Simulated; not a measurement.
**SiH$_{4}$SO$_{2}$: geometry relaxation (part 1 of 2)**

- system: SiH$_{4}$SO$_{2}$, SMILES [SiH4].O=S=O
- method: RKS PBE-D4/def2-SVP

Figures and captions count atoms from 1; the log counts them from 0 in places.

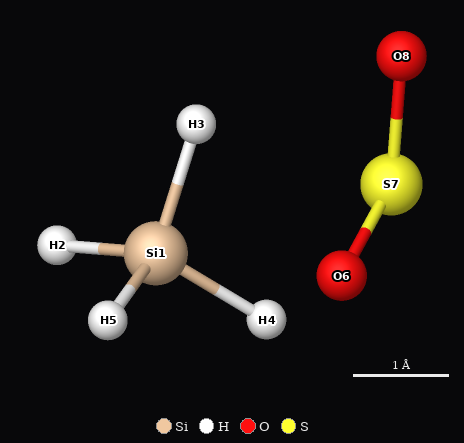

**Figure 1.** The input geometry (ball-and-stick view, seen at a tilt; atoms are numbered from 1 in the order of the input).

The input:
```yaml
crystal:
  periodic: [false, false, false]
  atoms:
    - {symbol: Si, position_ang: [-0.098800, -0.105200, -1.300100]}
    - {symbol: H, position_ang: [0.240100, -0.191900, -2.716200]}
    - {symbol: H, position_ang: [1.140600, -0.103500, -0.510600]}
    - {symbol: H, position_ang: [-0.868800, -1.292800, -0.915600]}
    - {symbol: H, position_ang: [-0.868000, 1.104300, -1.044000]}
    - {symbol: O, position_ang: [-0.927500, 0.790500, 1.983500]}
    - {symbol: S, position_ang: [0.062100, -0.249700, 1.939200]}
    - {symbol: O, position_ang: [1.320300, 0.048100, 2.563600]}
basis:
  gaussian: {orbitals: def2-SVP}
hamiltonian: {xc: pbe, dispersion: d4}
relax: {f_tol: 0.03, max_steps: 250}
```

Run as:
```bash
dft run in.yaml --threads 4 --pin off --events-out ev --progress --plain --max-ram 9574MiB
```

Log:
```
Functional definition: PBE
  name "PBE"
  cite "Perdew, Burke & Ernzerhof, Phys. Rev. Lett. 77, 3865 (1996) doi:10.1103/PhysRevLett.77.3865"
  parent pbe
  parameter kappa = 0.804
  parameter beta = 0.06672455060314922
  exchange = pbe_x(kappa = kappa, mu = beta*pi^2/3)
  correlation = pbe_c(beta = beta)
919 factors; their error is unknown
mean field evaluation 1: about -22837.7273 eV, gradient 7.4e1 eV
mean field evaluation 2: about -22790.5574 eV, gradient 1.7e2 eV
mean field evaluation 4: about -22848.0514 eV, gradient 4.6e0 eV
mean field evaluation 8: about -22848.1094 eV, gradient 1.7e-1 eV
mean field evaluation 16: about -22848.0478 eV, gradient 2.8e-5 eV
mean field -22848.04779830 eV, -839.6502696245 hartree, gradient 2.8e-5 eV, S^2 0.000000; 0 other end points of the search recorded, 0 dependent functions left out
the calculation of the forces begins
reference -22848.04782637 eV, -839.6502706559 hartree; 25, 25 occupied and 59, 59 virtual orbitals, 919 factors
relax step   1: F+E_penalty+E_count = -22848.19892895 eV  Δ(F+E_penalty+E_count) = +0.000e0 eV  max|allowed force component| = 2.839e0 eV/Å  Δτ_max = 0.0000 Å  (25 SCF iters, accepted)
these checks for a lower state are left out or cut short: starts, cluster_reference, orbital_swaps, neighbouring_geometries, increment
919 factors; their error is unknown
mean field -22848.27590252 eV, -839.6586522999 hartree, gradient 1.8e-5 eV, S^2 0.000000; 0 other end points of the search recorded, 0 dependent functions left out
[... from here on the field's lines of each further geometry are left out, up to the last ...]
relax step   2: F+E_penalty+E_count = -22848.42138359 eV  Δ(F+E_penalty+E_count) = -2.225e-1 eV  max|allowed force component| = 8.239e-1 eV/Å  Δτ_max = 0.1951 Å  (33 SCF iters, accepted)
relax step   3: F+E_penalty+E_count = -22848.44192960 eV  Δ(F+E_penalty+E_count) = -2.055e-2 eV  max|allowed force component| = 1.273e0 eV/Å  Δτ_max = 0.1948 Å  (35 SCF iters, accepted)
relax step   4: F+E_penalty+E_count = -22848.46442090 eV  Δ(F+E_penalty+E_count) = -2.249e-2 eV  max|allowed force component| = 6.491e-1 eV/Å  Δτ_max = 0.1889 Å  (29 SCF iters, accepted)
relax step   5: F+E_penalty+E_count = -22848.44118398 eV  Δ(F+E_penalty+E_count) = +2.324e-2 eV  max|allowed force component| = 1.620e0 eV/Å  Δτ_max = 0.1999 Å  (35 SCF iters, rejected (line search))
relax step   6: F+E_penalty+E_count = -22848.46929530 eV  Δ(F+E_penalty+E_count) = -4.874e-3 eV  max|allowed force component| = 5.522e-1 eV/Å  Δτ_max = 0.1000 Å  (30 SCF iters, accepted)
relax step   7: F+E_penalty+E_count = -22848.47802073 eV  Δ(F+E_penalty+E_count) = -8.725e-3 eV  max|allowed force component| = 1.686e-1 eV/Å  Δτ_max = 0.0987 Å  (35 SCF iters, accepted)
relax step   8: F+E_penalty+E_count = -22848.46609399 eV  Δ(F+E_penalty+E_count) = +1.193e-2 eV  max|allowed force component| = 1.027e0 eV/Å  Δτ_max = 0.1199 Å  (34 SCF iters, rejected (line search))
relax step   9: F+E_penalty+E_count = -22848.47978943 eV  Δ(F+E_penalty+E_count) = -1.769e-3 eV  max|allowed force component| = 1.404e-1 eV/Å  Δτ_max = 0.0297 Å  (28 SCF iters, accepted)
relax step  10: F+E_penalty+E_count = -22848.48005341 eV  Δ(F+E_penalty+E_count) = -2.640e-4 eV  max|allowed force component| = 3.426e-1 eV/Å  Δτ_max = 0.0706 Å  (30 SCF iters, accepted)
relax step  11: F+E_penalty+E_count = -22848.48163270 eV  Δ(F+E_penalty+E_count) = -1.579e-3 eV  max|allowed force component| = 3.257e-1 eV/Å  Δτ_max = 0.0542 Å  (30 SCF iters, accepted)
relax step  12: F+E_penalty+E_count = -22848.46589241 eV  Δ(F+E_penalty+E_count) = +1.574e-2 eV  max|allowed force component| = 1.034e0 eV/Å  Δτ_max = 0.1633 Å  (34 SCF iters, rejected (line search))
relax step  13: F+E_penalty+E_count = -22848.48618582 eV  Δ(F+E_penalty+E_count) = -4.553e-3 eV  max|allowed force component| = 2.634e-1 eV/Å  Δτ_max = 0.0797 Å  (35 SCF iters, accepted)
relax step  14: F+E_penalty+E_count = -22848.49045705 eV  Δ(F+E_penalty+E_count) = -4.271e-3 eV  max|allowed force component| = 2.081e-1 eV/Å  Δτ_max = 0.0589 Å  (29 SCF iters, accepted)
relax step  15: F+E_penalty+E_count = -22848.48873149 eV  Δ(F+E_penalty+E_count) = +1.726e-3 eV  max|allowed force component| = 6.636e-1 eV/Å  Δτ_max = 0.1212 Å  (34 SCF iters, rejected (line search))
relax step  16: F+E_penalty+E_count = -22848.49585347 eV  Δ(F+E_penalty+E_count) = -5.396e-3 eV  max|allowed force component| = 1.459e-1 eV/Å  Δτ_max = 0.0606 Å  (30 SCF iters, accepted)
relax step  17: F+E_penalty+E_count = -22848.50182219 eV  Δ(F+E_penalty+E_count) = -5.969e-3 eV  max|allowed force component| = 1.196e-1 eV/Å  Δτ_max = 0.0633 Å  (35 SCF iters, accepted)
relax step  18: F+E_penalty+E_count = -22848.50762140 eV  Δ(F+E_penalty+E_count) = -5.799e-3 eV  max|allowed force component| = 1.271e-1 eV/Å  Δτ_max = 0.0949 Å  (34 SCF iters, accepted)
relax step  19: F+E_penalty+E_count = -22848.50950278 eV  Δ(F+E_penalty+E_count) = -1.881e-3 eV  max|allowed force component| = 3.408e-1 eV/Å  Δτ_max = 0.1424 Å  (35 SCF iters, accepted)
relax step  20: F+E_penalty+E_count = -22848.51421996 eV  Δ(F+E_penalty+E_count) = -4.717e-3 eV  max|allowed force component| = 1.553e-2 eV/Å  Δτ_max = 0.0527 Å  (30 SCF iters, accepted)
relax step  21: F+E_penalty+E_count = -22848.36786546 eV  Δ(F+E_penalty+E_count) = +1.464e-1 eV  max|allowed force component| = 2.782e0 eV/Å  Δτ_max = 0.1973 Å  (36 SCF iters, rejected (line search))
relax step  22: F+E_penalty+E_count = -22848.51436354 eV  Δ(F+E_penalty+E_count) = -1.436e-4 eV  max|allowed force component| = 3.125e-2 eV/Å  Δτ_max = 0.0139 Å  (29 SCF iters, accepted)
relax step  23: F+E_penalty+E_count = -22848.51451272 eV  Δ(F+E_penalty+E_count) = -1.492e-4 eV  max|allowed force component| = 3.304e-2 eV/Å  Δτ_max = 0.0106 Å  (30 SCF iters, accepted)
relax step  24: F+E_penalty+E_count = -22848.51474856 eV  Δ(F+E_penalty+E_count) = -2.358e-4 eV  max|allowed force component| = 5.894e-3 eV/Å  Δτ_max = 0.0312 Å  (29 SCF iters, accepted)
relax step  25: F+E_penalty+E_count = -22848.51432259 eV  Δ(F+E_penalty+E_count) = +4.260e-4 eV  max|allowed force component| = 1.833e-1 eV/Å  Δτ_max = 0.0678 Å  (30 SCF iters, rejected (line search))
relax step  26: F+E_penalty+E_count = -22848.51484702 eV  Δ(F+E_penalty+E_count) = -9.846e-5 eV  max|allowed force component| = 4.602e-2 eV/Å  Δτ_max = 0.0333 Å  (29 SCF iters, accepted)
the calculation of the forces begins
reference -22848.38009160 eV, -839.6624811781 hartree; 25, 25 occupied and 59, 59 virtual orbitals, 919 factors
relax step  27: F+E_penalty+E_count = -22848.51489255 eV  Δ(F+E_penalty+E_count) = -4.553e-5 eV  max|allowed force component| = 2.656e-2 eV/Å  Δτ_max = 0.0051 Å  (30 SCF iters, accepted)
919 factors; their error is unknown
mean field evaluation 224: about -22848.3801 eV, gradient 1.6e-2 eV
```

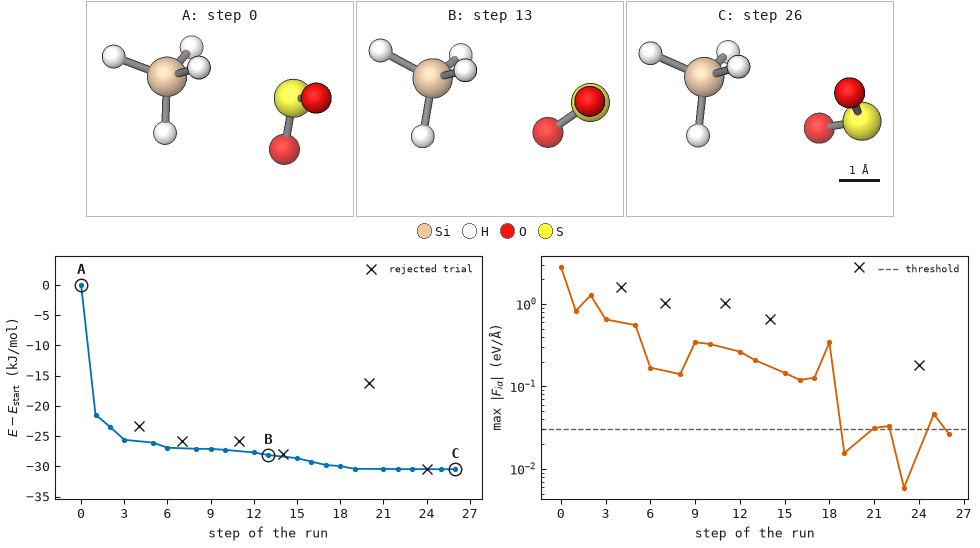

**Figure 2.** Frames of the relaxation (ball-and-stick view, seen at a tilt) above the curves, on which the letters mark them (the first geometry is step 0 here and step 1 in the log).

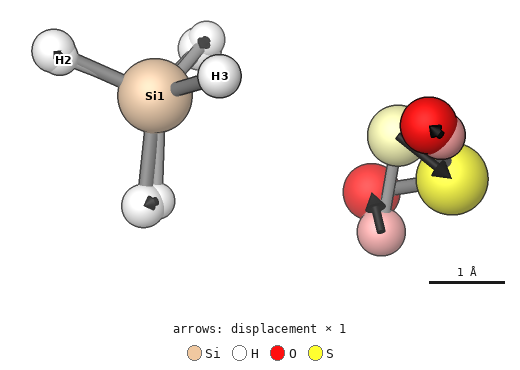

**Figure 3.** Start (faint) and end (solid) with the displacements as black arrows, at true length (ball-and-stick view, seen at a tilt). The two geometries are laid on each other by the best rigid fit. Over 26 geometry steps the energy falls by 30.5 kJ/mol. Largest force component: 2.8 eV/Å at the start, 0.027 eV/Å at the end. The line search rejected the trial steps at points 4, 7, 11, 14, 20, 24 (counted from 0) and went back. S7 moves most after the best rigid fit: 0.94 Å. Largest moves by element: S 0.94 Å, O 0.61 Å, H 0.21 Å, Si 0.07 Å. Among the contacts that change: O6–S7 1.436 → 1.485 Å, Si1–H2 1.459 → 1.506 Å, Si1–H5 1.456 → 1.502 Å, Si1–H3 1.469 → 1.501 Å. Among the angles that change: O6–S7–O8 116.1° → 118.6°, H3–Si1–H4 107.6° → 110.1°. (Atoms are counted from 1 in the order of the input.)

```
mean field -22848.38006224 eV, -839.6624800991 hartree, gradient 1.4e-5 eV, S^2 0.000000; 1 other end points of the search recorded, 0 dependent functions left out
the calculation of the forces begins
reference -22848.38009160 eV, -839.6624811781 hartree; 25, 25 occupied and 59, 59 virtual orbitals, 919 factors
Total energy: -22848.51492191 eV, -839.6674361004 hartree
Atom 0 at    -0.101350    -0.059668    -1.368344 Å, force    -0.002440    -0.000793    -0.003675 eV/Å
Atom 1 at     0.283615    -0.189054    -2.818441 Å, force     0.000233     0.000571     0.002249 eV/Å
Atom 2 at     1.141417    -0.092463    -0.527964 Å, force     0.000890    -0.000178     0.000015 eV/Å
Atom 3 at    -1.000281    -1.206270    -1.003747 Å, force     0.001135     0.000174     0.000213 eV/Å
Atom 4 at    -0.821503     1.243779    -1.174234 Å, force     0.000639    -0.000361     0.001712 eV/Å
Atom 5 at    -1.000236     0.194235     1.728067 Å, force     0.001612     0.000150     0.013430 eV/Å
Atom 6 at     0.039648     0.121921     2.785612 Å, force     0.012649    -0.000591    -0.026565 eV/Å
Atom 7 at     1.458690    -0.012680     2.378851 Å, force    -0.014717     0.001027     0.012620 eV/Å
Dipole moment:    -0.084039     0.022089     0.466895 e Å
```

Trajectory as extended XYZ (Å, eV, eV/Å), 27 frames, from step=1 to step=27:
```
8
Properties=species:S:1:pos:R:3:forces:R:3 step=1 energy=-22848.19893
Si   -0.0988   -0.1052   -1.3001    0.0024  -0.1620  -0.1925
H     0.2401   -0.1919   -2.7162    0.2189  -0.0438  -0.8225
H     1.1406   -0.1035   -0.5106    0.5817   0.0719   0.3388
H    -0.8688   -1.2928   -0.9156   -0.3934  -0.5271   0.1890
H    -0.8680    1.1043   -1.0440   -0.4197   0.6948   0.1829
O    -0.9275    0.7905    1.9835   -2.4070   2.0597  -0.1249
S     0.0621   -0.2497    1.9392   -0.4218  -2.3952  -0.8120
O     1.3203    0.0481    2.5636    2.8389   0.3018   1.2412
8
Properties=species:S:1:pos:R:3:forces:R:3 step=2 energy=-22848.42138
Si   -0.1019   -0.1078   -1.3488    0.0459  -0.0013   0.0445
H     0.2520   -0.1945   -2.7892    0.0480  -0.0327  -0.2802
H     1.1547   -0.0875   -0.5380    0.1548   0.0083   0.0983
H    -0.8887   -1.3060   -0.9351   -0.1372  -0.1700   0.0274
H    -0.8787    1.1254   -1.0621   -0.1436   0.2155   0.0092
O    -0.9258    0.8076    1.9699   -0.7678   0.2353  -0.2207
S     0.0228   -0.3100    2.1206   -0.0241  -0.0296   0.0624
O     1.3656    0.0725    2.5824    0.8239  -0.2255   0.2592
8
Properties=species:S:1:pos:R:3:forces:R:3 step=3 energy=-22848.44193
Si   -0.1094   -0.0988   -1.3859    0.0210   0.0043   0.0814
H     0.2472   -0.2005   -2.8385    0.0076  -0.0087  -0.0449
H     1.1502   -0.0808   -0.5610   -0.0039   0.0046  -0.0101
H    -0.9135   -1.3013   -0.9769   -0.0294  -0.0130  -0.0095
H    -0.8942    1.1479   -1.1145   -0.0180   0.0292  -0.0310
O    -0.9033    0.7763    1.9126    0.1693  -0.8802   0.1396
S     0.0217   -0.3365    2.3135   -0.2470   1.2727  -0.2290
O     1.4012    0.0936    2.6504    0.1004  -0.4089   0.1035
8
Properties=species:S:1:pos:R:3:forces:R:3 step=4 energy=-22848.46442
Si   -0.1257   -0.0976   -1.4464   -0.0015  -0.0206   0.0717
H     0.2371   -0.2119   -2.8981    0.0070  -0.0017  -0.0229
H     1.1316   -0.0811   -0.6190    0.0008   0.0086   0.0040
H    -0.9423   -1.2933   -1.0400   -0.0138   0.0054  -0.0027
H    -0.9063    1.1571   -1.1968   -0.0078   0.0224  -0.0146
O    -0.8669    0.7396    1.9463   -0.0186  -0.3965   0.0166
S     0.0605   -0.3285    2.4162    0.0106   0.6491  -0.1050
O     1.4121    0.1156    2.8377    0.0231  -0.2667   0.0530
8
Properties=species:S:1:pos:R:3:forces:R:3 step=5 energy=-22848.44118 accepted=F
Si   -0.1500   -0.0916   -1.4312   -0.0552   0.0194  -0.0701
H     0.2259   -0.2258   -2.8818    0.0078  -0.0115   0.0347
H     1.1042   -0.0745   -0.5983   -0.0036  -0.0068  -0.0015
H    -0.9929   -1.2722   -1.0293    0.0255   0.0312   0.0170
H    -0.9176    1.1817   -1.2214    0.0276  -0.0239   0.0117
O    -0.8128    0.6740    1.8202   -0.0923  -0.0249  -0.0433
S     0.1504   -0.3436    2.3084    1.6202   0.6990   0.9386
O     1.3927    0.1518    3.0333   -1.5299  -0.6825  -0.8871
8
Properties=species:S:1:pos:R:3:forces:R:3 step=6 energy=-22848.46929
Si   -0.1379   -0.0872   -1.4201   -0.0186   0.0015  -0.0591
H     0.2928   -0.2441   -2.8542   -0.0024   0.0023   0.0559
H     1.0787   -0.0712   -0.5348    0.0167   0.0067  -0.0029
H    -0.9990   -1.2552   -1.0304   -0.0120  -0.0041   0.0095
H    -0.9051    1.1908   -1.2498    0.0146   0.0001   0.0056
O    -0.9032    0.6554    1.9086    0.1291   0.2463   0.0170
S     0.1179   -0.3174    2.3661   -0.1308  -0.5522  -0.0087
O     1.4559    0.1289    2.8143    0.0035   0.2995  -0.0174
8
Properties=species:S:1:pos:R:3:forces:R:3 step=7 energy=-22848.47802
Si   -0.1384   -0.0769   -1.4053    0.0021   0.0131  -0.0298
H     0.2786   -0.2594   -2.8394   -0.0083  -0.0049   0.0284
H     1.0909   -0.0576   -0.5372    0.0024   0.0030  -0.0088
H    -1.0071   -1.2305   -0.9888   -0.0058  -0.0030   0.0011
H    -0.8909    1.2117   -1.2495    0.0136  -0.0046   0.0023
O    -0.8877    0.6031    1.8263    0.1686   0.0012   0.0669
S     0.1064   -0.3416    2.4008   -0.1231  -0.1211  -0.0219
O     1.4480    0.1509    2.7929   -0.0494   0.1164  -0.0381
```

Timing: the run behind this (8 atoms in its input) took 21 s (wall time) on 4 threads of Arm Neoverse V2. The host was shared, and the program was a development build.
